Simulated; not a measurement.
# How Mg3Sb2 (P-3m1) expands on warming, part 2 of 2

Aim: the lattice, expansion, heat capacity and bulk modulus of Mg3Sb2 as it warms.

DFT LDA, scalar-relativistic, plane waves, PAW; PAW set soft_1.

So far. Step 2 (Probe on a coarse mesh): The start is under -2.0 GPa at this level and looks like an insulator or semiconductor on this mesh. Step 4 (Tight relaxation): The residual pressure is 0.0047 GPa, small enough for phonons. The relaxed cell has a = 4.499, c = 7.116 Å (conventional setting).

The database entry behind the starting cell differs from later determinations by our own check (about 0.5 % long), so it need not match the best structure at ambient conditions.

## 5. The quasi-harmonic study

The study relaxes the crystal at several strains, solves the phonons on some of them and minimises the free energy at each temperature (static energy, vibrations, the electrons in a metal, and PV under a set pressure); the q-mesh sets how far the force constants reach.

The input, input.yaml:

```yaml
crystal:
  lattice:
    - [4.4986178592, 0.0, 0.0]
    - [-2.2493089296, 3.895917348, 0.0]
    - [0.0, 0.0, 7.1157571275]
  atoms:
    - { symbol: Mg, position: [0.3333333333, 0.6666666667, 0.6322699426] }
    - { symbol: Mg, position: [0.6666666667, 0.3333333333, 0.3677300574] }
    - { symbol: Mg, position: [0.0, 0.0, 0.0] }
    - { symbol: Sb, position: [0.3333333333, 0.6666666667, 0.2246026731] }
    - { symbol: Sb, position: [0.6666666667, 0.3333333333, 0.7753973269] }
kpoints:
  mp_grid: { grid: [10, 10, 6] }
hamiltonian:
  xc: lda
  pseudopotentials: { kind: paw, paw: { folder: soft_1 }, xc_functional: pbe }
scf:
  occupations: { method: gaussian, width: 0.01 }
  lower_state_search: "off"
output:
  eigenvalues: true
phonons:
  method: fd
  qmesh: [2, 2, 1]
  temperatures: { t_max: 800.0, t_step: 50 }
  thermal_expansion: {}
```

Started as:

```
dft run input.yaml --threads 8 --pin off --max-ram 16384MiB --backend cpu --events-out ev --progress --plain --runs-dir out
```

Numbers of over 12 decimals in the logs are rounded to 6 here.

The program printed:

```text
[...]
Crystal: 5 atoms, lattice volume = 124.712 Å³
Basis set: ecut = 487.2 eV, 2983 PW (Γ)
Bands: 36, of which v1, the nominal top of the filled ones, is band 30 counted from 1 (29 counted from 0)
Symmetry: 12 space group operations
[...]
k-points: 72 of 600
[...]
SCF iter   1: F=—  HF=-18378.849070 eV  |F-HF|=—  |Δ(HF+E_count)|=         —  Δρ=2.78e-2  dr2=1.22e0  ethr=3.10e-3  ⟨swp⟩=8.2  Hψ=12627  notcnv=0
[...]
SCF iter  10: F=-18378.609026 eV  HF=-18378.609026 eV  |F-HF|=3.64e-12  |Δ(HF+E_count)|=  8.37e-11  Δρ=1.33e-7  dr2=1.95e-11  ethr=1.00e-12  ⟨swp⟩=11.7  Hψ=12770  notcnv=0
SCF 1 converged in 10 iterations: F = -18378.609026 eV  dr2 = 1.95e-11
[...]
relax step   1: F+E_penalty+E_count = -18378.60902613 eV  Δ(F+E_penalty+E_count) = +0.000e0 eV  max|allowed force component| = 9.494e-4 eV/Å  Δτ_max = 0.0000 Å  (10 SCF iters, accepted)
[...]
SCF iter   5: F=-18378.609026 eV  HF=-18378.609026 eV  |F-HF|=0.00e0  |Δ(HF+E_count)|=  3.64e-12  Δρ=5.75e-8  dr2=7.51e-12  ethr=1.00e-12  ⟨swp⟩=4.0  Hψ=8497  notcnv=0
SCF 2 converged in 5 iterations: F = -18378.609026 eV  dr2 = 7.51e-12
relax step   2: F+E_penalty+E_count = -18378.60902617 eV  Δ(F+E_penalty+E_count) = -4.602e-8 eV  max|allowed force component| = 8.431e-4 eV/Å  Δτ_max = 0.0003 Å  (5 SCF iters, accepted)
SCF iter   1: F=—  HF=-18378.609026 eV  |F-HF|=—  |Δ(HF+E_count)|=         —  Δρ=4.56e-6  dr2=2.21e-8  ethr=2.93e-10  ⟨swp⟩=3.1  Hψ=5205  notcnv=0
[...]
SCF iter   4: F=-18378.609026 eV  HF=-18378.609026 eV  |F-HF|=7.28e-12  |Δ(HF+E_count)|=  7.28e-12  Δρ=6.66e-8  dr2=1.37e-11  ethr=1.00e-12  ⟨swp⟩=7.8  Hψ=10797  notcnv=0
SCF 3 converged in 4 iterations: F = -18378.609026 eV  dr2 = 1.37e-11
relax step   3: F+E_penalty+E_count = -18378.60902628 eV  Δ(F+E_penalty+E_count) = -1.107e-7 eV  max|allowed force component| = 4.046e-5 eV/Å  Δτ_max = 0.0001 Å  (4 SCF iters, accepted)
SCF iter   1: F=—  HF=-18378.609026 eV  |F-HF|=—  |Δ(HF+E_count)|=         —  Δρ=2.86e-7  dr2=1.63e-10  ethr=1.28e-12  ⟨swp⟩=3.0  Hψ=7015  notcnv=0
SCF iter   2: F=-18378.609026 eV  HF=-18378.609026 eV  |F-HF|=1.09e-11  |Δ(HF+E_count)|=  3.64e-11  Δρ=1.51e-7  dr2=2.93e-11  ethr=1.00e-12  ⟨swp⟩=3.9  Hψ=10057  notcnv=0
SCF 4 converged in 2 iterations: F = -18378.609026 eV  dr2 = 2.93e-11
relax step   4: F+E_penalty+E_count = -18378.60902628 eV  Δ(F+E_penalty+E_count) = -3.602e-10 eV  max|allowed force component| = 9.539e-6 eV/Å  Δτ_max = 0.0000 Å  (2 SCF iters, accepted)
SCF converged after 2 iterations
Free energy (F): -18378.609026 eV
[...]
Internal energy: -18378.609026 eV  (E = F + TS)
E sigma→0 (E₀):  -18378.609026 eV
Fermi energy:    7.790329 eV
[...]
--- Stress (GPa, compression-positive) ---
        0.003779      -0.000000       0.000000
       -0.000000       0.003779       0.000000
        0.000000       0.000000       0.000968
  P = ⅓ Tr σ = 0.0028 GPa (0.028 kbar)
--- Band table (eV; the first three rows and the last of 72) ---
  k-point 0: bands = [... 26 lower, 6.5754, 7.3103, 7.3103, 7.7335, 8.9317, 8.9717, 10.8147, 10.8147, ... 2 higher]
  k-point 1: bands = [... 26 lower, 6.6210, 6.9378, 7.2598, 7.2598, 9.0456, 9.4864, 10.6746, 10.6746, ... 2 higher]
  k-point 2: bands = [... 26 lower, 6.7488, 6.7488, 7.1204, 7.1204, 9.2655, 9.8096, 10.5087, 10.5087, ... 2 higher]
  k-point 71: bands = [... 26 lower, 3.7547, 4.3561, 6.6409, 6.6729, 9.4510, 9.5182, 10.3517, 10.4554, ... 2 higher]
── thermal expansion: 5 new cells, 5 in all ──
thermal expansion: relaxation of cell 2
thermal expansion: relaxation of cell 3
thermal expansion: relaxation of cell 4
thermal expansion: relaxation of cell 5
── thermal expansion: 3 new cells, 8 in all ──
thermal expansion: relaxation of cell 6
thermal expansion: electrons of cell 6
thermal expansion: phonons of cell 6
thermal expansion: relaxation of cell 7
thermal expansion: relaxation of cell 8
thermal expansion: electrons of cell 1
thermal expansion: electrons of cell 2
thermal expansion: electrons of cell 3
thermal expansion: electrons of cell 4
thermal expansion: electrons of cell 5
thermal expansion: electrons of cell 7
thermal expansion: electrons of cell 8
thermal expansion: phonons of cell 7
thermal expansion: phonons of cell 8
── thermal expansion: 10 new cells, 18 in all ──
thermal expansion: relaxation of cell 9
thermal expansion: relaxation of cell 10
thermal expansion: relaxation of cell 11
thermal expansion: relaxation of cell 12
thermal expansion: relaxation of cell 13
thermal expansion: relaxation of cell 14
thermal expansion: relaxation of cell 15
thermal expansion: relaxation of cell 16
thermal expansion: relaxation of cell 17
thermal expansion: relaxation of cell 18
thermal expansion: electrons of cell 9
thermal expansion: electrons of cell 10
thermal expansion: electrons of cell 11
thermal expansion: electrons of cell 12
thermal expansion: electrons of cell 13
thermal expansion: electrons of cell 14
thermal expansion: electrons of cell 15
thermal expansion: electrons of cell 16
thermal expansion: electrons of cell 17
thermal expansion: electrons of cell 18
thermal expansion: phonons of cell 9
thermal expansion: phonons of cell 10
thermal expansion: phonons of cell 11
thermal expansion: phonons of cell 12
thermal expansion: phonons of cell 13
WARN: thermal expansion: phonon_interpolation_lacks_dipole_term in the phonons of 8 cells: 6, 7, 8, 9, 10, 11, 12, 13
--- Relaxed structure (4 steps of the walk, 4 accepted, 0 SCFs on fresh bases) ---
  F+E_penalty+E_count = -18378.60902628 eV   max|allowed force component| = 9.539e-6 eV/Å
  atoms:
    - { symbol: Mg, position: [0.333333, 0.666667, 0.632261] }
    - { symbol: Mg, position: [0.666667, 0.333333, 0.367739] }
    - { symbol: Mg, position: [0, 0, 0] }
    - { symbol: Sb, position: [0.333333, 0.666667, 0.224581] }
    - { symbol: Sb, position: [0.666667, 0.333333, 0.775419] }
--- Thermal expansion: 18 cells in 3 rounds, 0 GPa ---
  no lower state was looked for at cell 6: scf.lower_state_search: off
  without vibrations: a 4.49875, b 4.49875, c 7.11572 Å, V 124.7193 Å³, B 47.67 GPa
  at 0 K: a 4.50831, b 4.50831, c 7.12950 Å, V 125.4923 Å³, B 46.75 GPa
  zero-point expansion: a +0.212, b +0.212, c +0.194, V +0.620 %
      T/K        a/Å        b/Å        c/Å       V/Å³ | expansion of a, b, c, V (1e-6/K)   | that of V in the mean from 25 °C | C_P, C_V (J/mol K of the cell) | B_T, B_S (GPa)
     0.00    4.50831    4.50831    7.12950   125.4923 |    0.00    0.00    0.00    0.00 |   39.66 |     0.000     0.000 |    46.75    46.75
   100.00    4.51019    4.51019    7.13580   125.7080 |   10.21   10.21   17.10   37.52 |   51.11 |    84.845    84.356 |    45.96    46.22
   200.00    4.51621    4.51621    7.15004   126.2955 |   15.45   15.45   21.81   52.71 |   56.05 |   113.267   111.395 |    44.31    45.06
   298.15    4.52359    4.52359    7.16616   126.9942 |   17.65   17.65   23.97   59.26 |       - |   121.868   118.469 |    42.45    43.66
   350.00    4.52784    4.52784    7.17527   127.3946 |   18.57   18.57   25.01   62.15 |   60.81 |   124.482   120.192 |    41.37    42.84
   450.00    4.53665    4.53665    7.19401   128.2249 |   20.32   20.32   27.24   67.89 |   63.82 |   128.333   122.072 |    39.09    41.09
   550.00    4.54632    4.54632    7.21463   129.1409 |   22.30   22.30   30.13   74.73 |   67.12 |   131.817   123.093 |    36.53    39.12
   650.00    4.55700    4.55700    7.23776   130.1645 |   24.73   24.73   34.15   83.62 |   70.95 |   135.727   123.751 |    33.62    36.87
   750.00    4.56898    4.56898    7.26454   131.3340 |   27.97   27.97   40.12   96.06 |   75.63 |   140.822   124.252 |    30.27    34.31
   800.00    4.57561    4.57561    7.27985   131.9930 |   30.07   30.07   44.30  104.45 |   78.44 |   144.176   124.477 |    28.40    32.89
  stiffness (GPa) against the strains that keep the symmetry, 3 along the crystal's axis
    without vibrations: C11 + C12 122.87, C13 24.37, C33 87.15
  the static fit leaves 0.000 meV an atom of the energies and, of the stresses, 0.000 GPa of each cell's largest along a strain (root mean squares over the cells), whose Pulay part it has at -0.005 GPa
  vibrations' free energy: its fit leaves 0.0033 meV an atom at the most
  the electrons' free energy at temperature is in it; its fit leaves 0.0007 meV an atom at the most
  free energies summed between the sampled wave vectors
  estimated error of the fitted expansion in any direction: up to 6.311e-6/K, at 800 K (an estimate, not a bound: it was exceeded on models of known expansion)
  by sums over the sampled wave vectors an expansion of the volume parts by up to 3.31e-6/K
  by a static energy of one degree less an expansion of the volume parts by up to 0.10e-6/K
  band gaps on the cells' k-points are 0.020 to 0.202 eV
  phonon_interpolation_lacks_dipole_term in the phonons of 8 cells: 6, 7, 8, 9, 10, 11, 12, 13
```

Run time: 53 min. Hardware: 8 threads of Arm Neoverse V1, shared host; peak memory 3.4 GiB; 6.9 h of CPU time.

This step gave:

| Quantity | Value |
| --- | --- |
| pressure | 0.002842 GPa |
| volume expansion coefficient at 298 K | 59.27 1e-6/K |
| C_P at 298 K | 24.37 J/mol-atom/K |
| entropy at 298 K | 37.66 J/mol-atom/K |
| isothermal bulk modulus at 298 K | 42.45 GPa |
| Grüneisen parameter at 298 K | 1.624 |
| volume at 298 K | 25.40 Å³/atom |
| principal linear expansion coefficients at 298 K | 17.65, 17.65, 23.97 1e-6/K |

Strained cells of the study; zero-point energy where phonons were solved; the pressures are stresses at a fixed cutoff and can carry an offset from the finite basis. Expansion cells, by row:

```csv
cell,|a| (Å),|b| (Å),|c| (Å),V (Å³/atom),E - E_lowest (meV/atom),"pressure, compression positive (GPa)",gap (eV),zero-point energy (meV/atom)
1,4.499,4.499,7.116,24.94,0,-0.003,0.1152,-
2,4.535,4.535,7.173,25.55,2.078,-1.089,0.09154,-
3,4.463,4.463,7.059,24.35,2.176,1.2,0.1378,-
4,4.477,4.477,7.186,24.94,0.758,0.038,0.202,-
5,4.521,4.521,7.046,24.94,0.731,-0.036,0.02889,-
6,4.499,4.499,7.116,24.95,0,-0.016,0.1143,28.39
7,4.522,4.522,7.151,25.33,0.848,-0.708,0.09957,27.71
8,4.488,4.488,7.151,24.95,0.183,0.004,0.1576,28.42
9,4.543,4.543,7.211,25.78,3.911,-1.459,0.1021,26.91
10,4.565,4.565,7.26,26.2,8.653,-2.105,0.09428,26.17
11,4.587,4.587,7.308,26.63,15.15,-2.705,0.08544,25.43
12,4.556,4.556,7.181,25.82,4.409,-1.547,0.06068,26.81
13,4.573,4.573,7.34,26.59,14.75,-2.622,0.1244,25.52
14,4.455,4.455,7.045,24.21,3.36,1.508,0.1423,-
15,4.477,4.477,7.08,24.58,0.819,0.722,0.1285,-
16,4.619,4.619,7.379,27.27,27.53,-3.493,0.07097,-
17,4.516,4.516,7.274,25.69,4.079,-1.277,0.1859,-
18,4.57,4.57,7.15,25.86,5.282,-1.631,0.01995,-
```

Quasi-harmonic; a, b, c are the run's own cell vectors. Expansion, by row:

```csv
T (K),a (Å),b (Å),c (Å),alpha (deg),beta (deg),gamma (deg),cell volume (Å³/cell),alpha_a (1e-6/K),alpha_b (1e-6/K),alpha_c (1e-6/K),alpha_V (1e-6/K),C_P (J/mol-atom/K),C_V (J/mol-atom/K),S (J/mol-atom/K),B_T (GPa),B_S (GPa),Grueneisen,extrapolation,fit error (1e-6/K)
0,4.508,4.508,7.13,90,90,120,125.5,0,0,0,0,0,0,0,46.75,46.75,-,0,0
50,4.509,4.509,7.131,90,90,120,125.5,3.8,3.8,9.51,17.11,8.951,8.941,5.31,46.58,46.63,1.348,0,0.54
100,4.51,4.51,7.136,90,90,120,125.7,10.21,10.21,17.1,37.52,16.97,16.87,14.28,45.96,46.22,1.547,0,0.62
150,4.513,4.513,7.143,90,90,120,126,13.59,13.59,20.17,47.34,20.78,20.55,21.98,45.17,45.68,1.579,0,0.65
200,4.516,4.516,7.15,90,90,120,126.3,15.45,15.45,21.81,52.71,22.65,22.28,28.24,44.31,45.06,1.595,0,0.67
250,4.52,4.52,7.158,90,90,120,126.6,16.69,16.69,22.99,56.37,23.71,23.18,33.42,43.39,44.37,1.609,0,0.73
298.1,4.524,4.524,7.166,90,90,120,127,17.65,17.65,23.97,59.26,24.37,23.69,37.66,42.45,43.66,1.624,0,0.83
300,4.524,4.524,7.166,90,90,120,127,17.68,17.68,24.01,59.37,24.39,23.71,37.81,42.41,43.63,1.624,0,0.83
350,4.528,4.528,7.175,90,90,120,127.4,18.57,18.57,25.01,62.15,24.9,24.04,41.61,41.37,42.84,1.641,0,0.92
400,4.532,4.532,7.184,90,90,120,127.8,19.44,19.44,26.07,64.94,25.3,24.26,44.96,40.26,42,1.659,0,1.01
450,4.537,4.537,7.194,90,90,120,128.2,20.32,20.32,27.24,67.89,25.67,24.41,47.96,39.09,41.09,1.679,0,1.09
500,4.541,4.541,7.204,90,90,120,128.7,21.27,21.27,28.58,71.12,26.01,24.53,50.68,37.85,40.14,1.701,0,1.17
550,4.546,4.546,7.215,90,90,120,129.1,22.3,22.3,30.13,74.73,26.36,24.62,53.18,36.53,39.12,1.724,0,1.29
600,4.552,4.552,7.226,90,90,120,129.6,23.44,23.44,31.96,78.84,26.73,24.69,55.49,35.12,38.03,1.751,0,1.53
650,4.557,4.557,7.238,90,90,120,130.2,24.73,24.73,34.15,83.62,27.14,24.75,57.64,33.62,36.87,1.781,0,1.9
700,4.563,4.563,7.251,90,90,120,130.7,26.22,26.22,36.81,89.26,27.61,24.8,59.67,32.01,35.64,1.814,0,2.35
750,4.569,4.569,7.265,90,90,120,131.3,27.97,27.97,40.12,96.06,28.16,24.85,61.59,30.27,34.31,1.851,0,3.31
800,4.576,4.576,7.28,90,90,120,132,30.07,30.07,44.3,104.5,28.84,24.89,63.43,28.4,32.89,1.894,0,6.31
```

The expansion coefficient by temperature; values in 1e-6/K:

```csv
temperature (K),volume,principal 1,principal 3
0,0,0,0
50,17.1,3.8,9.51
100,37.5,10.2,17.1
150,47.3,13.6,20.2
200,52.7,15.4,21.8
250,56.4,16.7,23.0
298,59.3,17.6,24.0
300,59.4,17.7,24.0
350,62.1,18.6,25.0
400,64.9,19.4,26.1
450,67.9,20.3,27.2
500,71.1,21.3,28.6
550,74.7,22.3,30.1
600,78.8,23.4,32.0
650,83.6,24.7,34.1
700,89.3,26.2,36.8
750,96.1,28.0,40.1
800,104,30.1,44.3
```

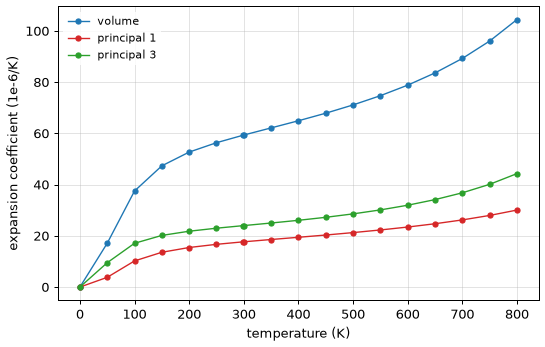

Expansion coefficient against temperature.

At 298 K the volume expansion is 59.3 × 10⁻⁶/K and B_T is 42.4 GPa. The program raised the cutoff to 487.2 eV by itself: with no cutoff typed, the study takes about 1.16 times the default for its relaxations and scales it with the volume for the phonons.

## 6. What came out

- settings of these figures: LDA, 487.2 eV, k 10×10×6, q 2×2×1
- volume expansion coefficient at 298 K: 59.27 1e-6/K
- C_P at 298 K: 24.37 J/mol-atom/K
- entropy at 298 K: 37.66 J/mol-atom/K
- isothermal bulk modulus at 298 K: 42.45 GPa
- Grüneisen parameter at 298 K: 1.624
- volume at 298 K: 25.40 Å³/atom
- principal linear expansion coefficients at 298 K: 17.65, 17.65, 23.97 1e-6/K

**Reading.** Near room temperature Mg3Sb2 expands by 59.3 × 10⁻⁶/K in volume by LDA, with C_P = 24.4 J/(mol K) per mole of atoms and B_T = 42.4 GPa. The expansion is anisotropic: the principal values at 298 K run from 17.6 to 24.0 × 10⁻⁶/K. At some temperatures (first at 800 K) the program's own estimate of the fit error is large against the linear coefficients, so those rows are unreliable. Between 298.15 and 800 K the bulk modulus falls by 33 % and the Grüneisen parameter grows; in this range the quasi-harmonic approximation, which lacks anharmonicity at fixed volume, tends to overshoot. C_P at room temperature is 98 % of the classical 3R an atom; C_V is 95 %, and the rest is expansion work. The program warned that the phonons of some cells were interpolated without the dipole term. The PAW files were made for PBE and are used here under another functional, for which the program regenerates the frozen cores.

[Logs are printed without paths, hosts, clocks, repeated set-up lines and the standing remarks that a program may print on its own settings, such as how far it seeks lower states.]

[Hosts, paths, dates, database ids (printed as entryN), source tags and the programs' standing remarks are cut or masked in the printed files.]

[A step with changed settings may run another functional than the one named; its input shows which.]
